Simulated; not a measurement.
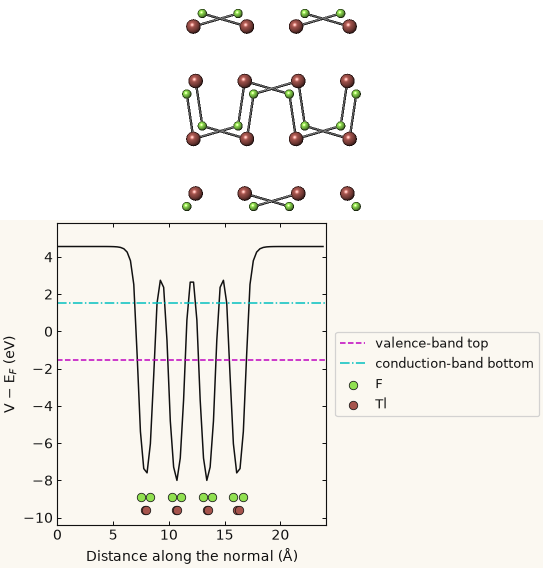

Plane-averaged electrostatic potential energy of an electron across the slab; circles at the bottom mark the heights of the atoms. The structure is drawn too.

Calculation on a (010) slab cut from TlF (Pbcm), ended by F planes, 16 atoms in the cell.

Computed with an electronic-structure code: DFT PBEsol, scalar-relativistic, plane waves, PAW, no spin polarisation, 5×5×1 k mesh, Gaussian smearing of 0.05 eV.

Q: What are the ionisation potential and the electron affinity of the slab?

A: From the vacuum level at the right face the ionisation potential is 6.11 eV and the electron affinity 3.02 eV; the left face gives the same. The slab's gap, their difference before rounding, is 3.09 eV. The two vacuum levels agree, so the slab has no net dipole along its normal.

Q: How thick are slab and vacuum?

A: The outermost atoms are 9.1 Å apart, which leaves 15.0 Å of vacuum in a cell 24.1 Å high.

The atoms aren't at rest in this cell (largest force 0.3 eV/Å), so the relaxed material can differ. Spin-orbit coupling is left out, which matters for Tl.

The PBEsol single point behind this (16 atoms in its input) took 28 s on 4 threads of Arm Neoverse V1, with a peak memory of 1.7 GiB. The command was `dft run input.yaml --threads 4 --pin off --max-ram 10240MiB --backend cpu --events-out ev --progress --plain --runs-dir out`. The host was shared, and the program was a development build.
